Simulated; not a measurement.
**Single-point calculation of ZnSe**

System: ZnSe (F-43m, 16 atoms in the cell).
Method: DFT PBE, scalar-relativistic, plane waves, PAW, no spin polarisation.

The structure derives from an entry of the Crystallography Open Database. Figures and captions count atoms from 1; the log counts them from 0 in places.

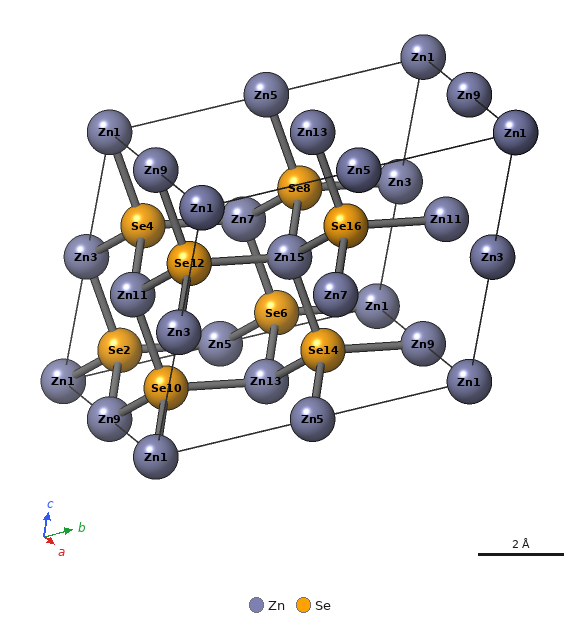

**Figure 1.** The structure (ball-and-stick view of the cell of the calculation, seen slightly off an axis; atoms are numbered from 1 in the order of the input). Near neighbours in the crystal (not all of them lie inside the picture): Zn has 4 Se at 2.45 Å; Se has 4 Zn at 2.45 Å.

**The input**
```yaml
crystal:
  lattice:
    - [0.0, 5.6676, 5.6676]
    - [5.6676, 0.0, 5.6676]
    - [5.6676, 5.6676, 0.0]
  atoms:
    - { symbol: Zn, position: [0.0, 0.0, 0.0] }
    - { symbol: Se, position: [0.125, 0.125, 0.125] }
    - { symbol: Zn, position: [0.0, 0.0, 0.5] }
    - { symbol: Se, position: [0.125, 0.125, 0.625] }
    - { symbol: Zn, position: [0.0, 0.5, 0.0] }
    - { symbol: Se, position: [0.125, 0.625, 0.125] }
    - { symbol: Zn, position: [0.0, 0.5, 0.5] }
    - { symbol: Se, position: [0.125, 0.625, 0.625] }
    - { symbol: Zn, position: [0.5, 0.0, 0.0] }
    - { symbol: Se, position: [0.625, 0.125, 0.125] }
    - { symbol: Zn, position: [0.5, 0.0, 0.5] }
    - { symbol: Se, position: [0.625, 0.125, 0.625] }
    - { symbol: Zn, position: [0.5, 0.5, 0.0] }
    - { symbol: Se, position: [0.625, 0.625, 0.125] }
    - { symbol: Zn, position: [0.5, 0.5, 0.5] }
    - { symbol: Se, position: [0.625, 0.625, 0.625] }
basis:
  ecutwfc: 420
  ecutrho_ratio: 4
kpoints:
  mp_grid: { grid: [4, 4, 4] }
hamiltonian:
  xc: pbe
scf:
  occupations: { method: fixed }
output:
  forces: true
  stress: false
  eigenvalues: true
  core_levels:
    shells: { Zn: "2p" }
    counted_from: valence_top
    eps_inf: [6.935, 6.935, 6.935]
```

Run on 4 threads of AMD EPYC (Zen 3), 189 GiB of memory available, shared host.

Launched with:
```bash
dft run input.yaml --threads 4 --pin off --max-ram 10240MiB --backend cpu --events-out ev --progress --plain --runs-dir out
```

**Log**
```
Engine: dft, x86_64-unknown-linux-gnu
Pseudopotentials: kind: paw
Pseudopotential: Zn, paw, valence charge 12, recommended cutoff 420 eV (normal), Zn.paw
Pseudopotential: Se, paw, valence charge 16, recommended cutoff 420 eV (normal), Se.paw
Functional definition: PBE
  parameter kappa = 0.804
  parameter beta = 0.06672455060314922
  exchange = pbe_x(kappa = kappa, mu = beta*pi^2/3)
  correlation = pbe_c(beta = beta)
Crystal: 16 atoms, lattice volume = 364.106 Å³
Basis set: ecut = 420 eV, 7119 PW (Γ), exchange–correlation on 108×108×108 points (8 copies of the dense FFT grid, shifted against one another)
Bands: 135, of which v1, the nominal top of the filled ones, is band 112 counted from 1 (111 counted from 0)
Symmetry: 192 space group operations
Space group: F-43m (ITA 216), of the structure as read, at distance tolerance 7.1e-5 Å
k-points: 8 of 64 (time reversal used)
Non-local potential: Zn, projectors of the file, l = 0: 2, l = 1: 2, l = 2: 3, l = 3: 1
Non-local potential: Se, projectors of the file, l = 0: 2, l = 1: 2, l = 2: 3, l = 3: 1
PAW form: soft (Blöchl's): semilocal exchange-correlation on the pseudo side does not see the compensation charge
PAW one-centre angular grid: Zn, 590 points (default); XC on 64 Gauss nodes
PAW one-centre angular grid: Se, 590 points (default); XC on 64 Gauss nodes
Initial density: superposition of atomic densities (neutral atoms: chi_scale 0, normalization atom), corrected by the library's trained network
Initial wavefunctions: pseudopotential atomic-orbital guess
Functional: x = pbe(κ = 0.804, μ = 0.2195149727645171), c = pbe(β = 0.06672455060314922)
SCF iter   1: F=—  HF=-70316.211469 eV  |F-HF|=—  |Δ(HF+E_count)|=         —  Δρ=8.38e-4  dr2=3.76e-3  ethr=1.77e-3  ⟨swp⟩=5.0  Hψ=3619  notcnv=0  defer=156
preconditioner: auto → Resta (q_TF=auto, 2.516 Å⁻¹)  ε∞=5.5  [insulator: Δε(μ)=1.280 eV  Ē_g=11.024 eV  n_scr=112 (ndim 8)  ℏωp=23.4 eV  f_vac=0.121  ε∞_Penn≈5.5]
SCF iter   2: F=—  HF=-70316.210128 eV  |F-HF|=—  |Δ(HF+E_count)|=   1.34e-3  Δρ=4.57e-4  dr2=1.15e-3  ethr=1.68e-6  ⟨swp⟩=2.2  Hψ=2170  notcnv=0  defer=162
SCF iter   3: F=—  HF=-70316.210282 eV  |F-HF|=—  |Δ(HF+E_count)|=   1.54e-4  Δρ=2.45e-4  dr2=1.13e-4  ethr=5.13e-7  ⟨swp⟩=2.0  Hψ=1872  notcnv=0  defer=162
SCF iter   4: F=—  HF=-70316.210150 eV  |F-HF|=—  |Δ(HF+E_count)|=   1.32e-4  Δρ=7.99e-5  dr2=2.33e-5  ethr=5.04e-8  ⟨swp⟩=2.0  Hψ=1850  notcnv=0  defer=128
SCF iter   5: F=—  HF=-70316.210104 eV  |F-HF|=—  |Δ(HF+E_count)|=   4.64e-5  Δρ=6.08e-5  dr2=1.30e-5  ethr=1.04e-8  ⟨swp⟩=2.0  Hψ=1850  notcnv=0  defer=127
SCF iter   6: F=—  HF=-70316.210105 eV  |F-HF|=—  |Δ(HF+E_count)|=   1.27e-6  Δρ=1.66e-5  dr2=1.82e-6  ethr=5.82e-9  ⟨swp⟩=2.0  Hψ=1530  notcnv=0  defer=127
SCF iter   7: F=—  HF=-70316.210107 eV  |F-HF|=—  |Δ(HF+E_count)|=   2.36e-6  Δρ=5.10e-6  dr2=1.04e-7  ethr=8.14e-10  ⟨swp⟩=2.0  Hψ=1850  notcnv=0  defer=127
SCF iter   8: F=-70316.210108 eV  HF=-70316.210108 eV  |F-HF|=3.55e-9  |Δ(HF+E_count)|=   9.74e-8  Δρ=8.91e-7  dr2=1.81e-9  ethr=4.46e-11  ⟨swp⟩=10.9  Hψ=5989  notcnv=0
SCF 1 converged in 8 iterations: F = -70316.210108 eV  dr2 = 1.81e-9
  greatest PAW one-centre occupation: 1.000 electrons in one spin orbital (limit 2), on the Se atom at site 15 (counted from 0), in its partial waves of l = 2
```

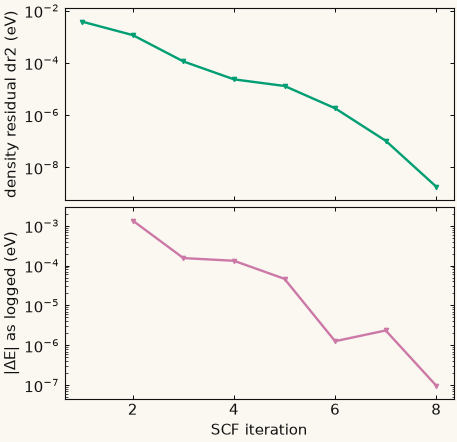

**Figure 2.** Convergence of the self-consistent field: density residual dr2 and size of the energy change against the SCF iteration. The residual falls at every step.

```
── core hole 1/1: 2p of Zn 0 ──
── 2p of Zn 0: 1018.044 eV over the cell without the hole, in 12 iterations ──
SCF converged after 8 iterations
Free energy (F): -70316.210108 eV
Harris-Foulkes:  -70316.210108 eV  (|F-HF|=3.55e-9)
Internal energy: -70316.210108 eV  (E = F + TS)
E sigma→0 (E₀):  -70316.210108 eV
Fermi energy:    6.778451 eV
--- Per-component energies (eV) ---
  E_band       = -3051.518241
  E_kinetic    = 2001.149554
  E_local      = -35127.356123  (includes V_loc(G=0)·N_el)
  E_nonlocal   = 146.804420
  E_hartree    = 16277.500211
  E_xc         = -1932.143059
  E_vxc        = -1202.487725  (∫ρ·V_xc dr)
  E_paw        = -29914.615236  (= ΣΔE_a)
  E_vpaw       = -1424.618879  (= ΣTr[D̂ρ^β])
  E_aug_tail   = -0.007111  (compensation charges beyond the density's cutoff)
  E_ewald      = -21767.542763
  E_smearing   = -0.000000  (= −TS)
  E_closure    = -0.000000  (closes the sum)
  Σ components = -70316.210108   (vs F -70316.210108, Δ=0.00e0)
--- Forces (eV/Å), atoms counted from 1 ---
  atom   1  Zn     0.00000000     0.00000000    -0.00000000
  atom   2  Se    -0.00000000     0.00000000    -0.00000000
  atom   3  Zn     0.00000000    -0.00000000    -0.00000000
  atom   4  Se    -0.00000000     0.00000000    -0.00000000
  atom   5  Zn     0.00000000    -0.00000000    -0.00000000
  atom   6  Se    -0.00000000     0.00000000    -0.00000000
  atom   7  Zn     0.00000000    -0.00000000    -0.00000000
  atom   8  Se    -0.00000000    -0.00000000    -0.00000000
  atom   9  Zn     0.00000000    -0.00000000    -0.00000000
  atom  10  Se    -0.00000000    -0.00000000     0.00000000
  atom  11  Zn     0.00000000    -0.00000000    -0.00000000
  atom  12  Se    -0.00000000     0.00000000     0.00000000
  atom  13  Zn     0.00000000    -0.00000000    -0.00000000
  atom  14  Se    -0.00000000     0.00000000     0.00000000
  atom  15  Zn     0.00000000    -0.00000000    -0.00000000
  atom  16  Se    -0.00000000    -0.00000000    -0.00000000
  max |Σ_I F_I| component: 4.24e-16 eV/Å
--- Band table (eV; the first three rows and the last of 8) ---
  k-point 0: bands = ["-40.0722", "-40.0722", "-40.0722", "-40.0720", "-40.0720", "-40.0720", "-40.0720", "-40.0720", "-40.0720", "-40.0720", "-40.0719", "-40.0719", "-40.0719", "-40.0719", "-40.0719", "-40.0719", "-40.0719", "-40.0719", "-40.0717", "-40.0717", "-40.0717", "-40.0717", "-40.0717", "-40.0717", "-40.0677", "-40.0677", "-40.0677", "-40.0676", "-40.0676", "-40.0676", "-40.0676", "-40.0676", "-40.0676", "-40.0676", "-40.0676", "-40.0676", "-40.0676", "-40.0674", "-40.0674", "-40.0674", "-6.4839", "-5.6950", "-5.6950", "-5.6950", "-5.6950", "-5.4270", "-5.4270", "-5.4270", "0.2399", "0.2399", "0.2399", "0.2720", "0.2720", "0.2720", "0.3277", "0.3277", "0.3277", "0.3277", "0.3277", "0.3277", "0.3277", "0.3277", "0.4933", "0.4933", "0.4933", "0.4933", "0.4933", "0.4933", "0.6112", "0.6112", "0.6295", "0.6295", "0.6295", "0.6295", "0.6295", "0.6295", "0.6295", "0.6295", "0.6594", "0.6594", "0.6594", "0.7694", "0.7694", "0.7694", "0.7694", "0.7899", "0.7899", "0.7899", "1.5532", "1.5532", "1.5532", "1.5532", "2.0293", "2.0293", "2.0293", "4.5936", "4.5936", "4.5936", "4.5936", "4.5936", "4.5936", "5.9108", "5.9108", "5.9108", "5.9108", "5.9108", "5.9108", "5.9108", "5.9108", "6.7785", "6.7785", "6.7785", "8.0665", "9.3235", "9.3235", "9.3235", "9.3235", "9.7676", "9.7676", "9.7676", "10.2445", "10.2445", "10.2445", "12.5892", "12.5892", "12.5892", "13.1689", "13.1689", "13.1689", "13.1689", "13.1689", "13.1689", "13.1689", "13.1689", "15.3471"]
  k-point 1: bands = ["-40.0722", "-40.0722", "-40.0722", "-40.0720", "-40.0720", "-40.0720", "-40.0720", "-40.0720", "-40.0720", "-40.0720", "-40.0719", "-40.0719", "-40.0719", "-40.0719", "-40.0719", "-40.0718", "-40.0718", "-40.0718", "-40.0717", "-40.0717", "-40.0717", "-40.0717", "-40.0717", "-40.0717", "-40.0677", "-40.0677", "-40.0677", "-40.0676", "-40.0676", "-40.0676", "-40.0676", "-40.0676", "-40.0676", "-40.0676", "-40.0676", "-40.0676", "-40.0676", "-40.0675", "-40.0675", "-40.0675", "-6.3832", "-5.8285", "-5.6600", "-5.6600", "-5.6600", "-5.4709", "-5.4709", "-5.4709", "0.2468", "0.2557", "0.2557", "0.2933", "0.2933", "0.2933", "0.3187", "0.3187", "0.3289", "0.3289", "0.3289", "0.3511", "0.3511", "0.3511", "0.4694", "0.4694", "0.4694", "0.4867", "0.4867", "0.4867", "0.4969", "0.5865", "0.5865", "0.5865", "0.6098", "0.6098", "0.6219", "0.6219", "0.6315", "0.6315", "0.6315", "0.6509", "0.6509", "0.6509", "0.7507", "0.7507", "0.7507", "0.7732", "0.7732", "0.7732", "1.7756", "1.7756", "1.7756", "2.1850", "2.1850", "2.1850", "2.2934", "4.3081", "4.3081", "4.3081", "4.7595", "4.7595", "4.7595", "5.2289", "5.2289", "5.2289", "5.4624", "5.6799", "5.6799", "5.6799", "6.0191", "6.0191", "6.6266", "6.6266", "9.0519", "9.4075", "10.1038", "10.1038", "10.1038", "10.1095", "10.1095", "10.1095", "10.8969", "10.8969", "10.8969", "12.5287", "12.6646", "12.6646", "12.6646", "12.8428", "12.8428", "13.2368", "13.2368", "13.7124", "13.7124", "13.7124", "14.7996"]
  k-point 2: bands = ["-40.0721", "-40.0721", "-40.0721", "-40.0721", "-40.0721", "-40.0721", "-40.0720", "-40.0720", "-40.0720", "-40.0720", "-40.0720", "-40.0720", "-40.0718", "-40.0718", "-40.0718", "-40.0718", "-40.0718", "-40.0718", "-40.0718", "-40.0718", "-40.0718", "-40.0718", "-40.0718", "-40.0718", "-40.0676", "-40.0676", "-40.0676", "-40.0676", "-40.0676", "-40.0676", "-40.0676", "-40.0676", "-40.0676", "-40.0676", "-40.0675", "-40.0675", "-40.0675", "-40.0675", "-40.0675", "-40.0675", "-6.1219", "-6.1219", "-5.5699", "-5.5699", "-5.5699", "-5.5699", "-5.5699", "-5.5699", "0.2906", "0.2906", "0.2906", "0.2906", "0.3022", "0.3022", "0.3239", "0.3239", "0.3239", "0.3239", "0.3239", "0.3239", "0.4097", "0.4097", "0.4097", "0.4097", "0.4097", "0.4097", "0.5093", "0.5093", "0.5093", "0.5093", "0.5093", "0.5093", "0.6113", "0.6113", "0.6113", "0.6113", "0.6383", "0.6383", "0.6383", "0.6383", "0.6383", "0.6383", "0.7516", "0.7516", "0.7516", "0.7516", "0.7516", "0.7516", "2.1832", "2.1832", "2.1832", "2.1832", "2.1832", "2.1832", "3.7350", "3.7350", "4.3379", "4.3379", "4.3379", "4.3379", "4.3379", "4.3379", "5.1889", "5.1889", "5.1889", "5.1889", "5.1889", "5.1889", "6.3019", "6.3019", "6.3019", "6.3019", "9.5267", "9.5267", "10.5338", "10.5338", "10.5338", "10.5338", "10.5338", "10.5338", "12.3749", "12.3749", "12.3749", "12.3749", "12.3749", "12.3749", "13.2210", "13.2210", "13.2210", "13.2210", "13.3432", "13.3432", "14.3234", "14.3234", "14.3234"]
  k-point 7: bands = ["-40.0721", "-40.0721", "-40.0721", "-40.0721", "-40.0720", "-40.0720", "-40.0720", "-40.0720", "-40.0719", "-40.0719", "-40.0719", "-40.0719", "-40.0719", "-40.0719", "-40.0719", "-40.0719", "-40.0719", "-40.0719", "-40.0719", "-40.0719", "-40.0717", "-40.0717", "-40.0717", "-40.0717", "-40.0676", "-40.0676", "-40.0676", "-40.0676", "-40.0676", "-40.0676", "-40.0676", "-40.0676", "-40.0675", "-40.0675", "-40.0675", "-40.0675", "-40.0675", "-40.0675", "-40.0675", "-40.0675", "-5.9175", "-5.9175", "-5.9175", "-5.9175", "-5.5080", "-5.5080", "-5.5080", "-5.5080", "0.2825", "0.2825", "0.2825", "0.2825", "0.3423", "0.3423", "0.3423", "0.3423", "0.3535", "0.3535", "0.3535", "0.3535", "0.3695", "0.3695", "0.3695", "0.3695", "0.4051", "0.4051", "0.4051", "0.4051", "0.5696", "0.5696", "0.5696", "0.5696", "0.5970", "0.5970", "0.5970", "0.5970", "0.6068", "0.6068", "0.6068", "0.6068", "0.6359", "0.6359", "0.6359", "0.6359", "0.8117", "0.8117", "0.8117", "0.8117", "2.1874", "2.1874", "2.1874", "2.1874", "3.3888", "3.3888", "3.3888", "3.3888", "3.7898", "3.7898", "3.7898", "3.7898", "5.0244", "5.0244", "5.0244", "5.0244", "5.0463", "5.0463", "5.0463", "5.0463", "5.8542", "5.8542", "5.8542", "5.8542", "10.9185", "10.9185", "10.9185", "10.9185", "11.4315", "11.4315", "11.4315", "11.4315", "11.6676", "11.6676", "11.6676", "11.6676", "12.7926", "12.7926", "12.7926", "12.7926", "13.5045", "13.5045", "13.5045", "13.5045", "13.5163", "13.5163", "13.5163"]
--- Core levels from the valence top (as output.core_levels.counted_from types it; a hole's nearest image at 8.0 Å) ---
  the holes have spin, beside a run without
  atom         alike  shell      binding/eV   shift/eV difference/eV images/eV   SCF
  Zn 0             8     2p        1025.373     +0.000      1018.044    +0.420    12
  the dataset of Zn with a 2p hole: scattering error 0.008 eV; free atom: scalar-relativistic, large and small components
  the two lines of Zn's 2p: 2p1/2 +15.578 eV and 2p3/2 -7.789 eV off its levels, 1 : 2 in strength
  Zn 0 2p: small_cell
  the highest filled level without a hole stands at 6.7785 eV, at the point (0.0000, 0.0000, 0.0000)
  Zn 0 2p: the alignment adds +0.1302 eV (standard deviation 0.0949 over 11 far atoms)
  a level is its difference with the images' term at an eps_inf of 6.935, the alignment and the highest filled level
```

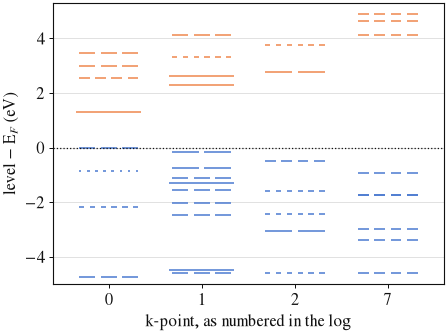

**Figure 3.** Kohn–Sham levels near the Fermi level (dotted) at the few k-points that the log prints; levels within 0.02 eV of each other stand side by side. Among these points the highest filled and lowest empty levels are 1.29 eV apart, which is the gap on the mesh.

**Summary**

```tsv
quantity	value
outcome	converged
space group (tolerance 0.01 Å)	F-43m (216)
electrons treated	224
free energy	−70316.2101 eV
Fermi energy	6.778 eV
gap on the k-point mesh	1.29 eV
largest force (length of the vector)	under 0.001 eV/Å
wall time	79 s (CPU time 3.6 min)
peak memory	1.6 GiB
```
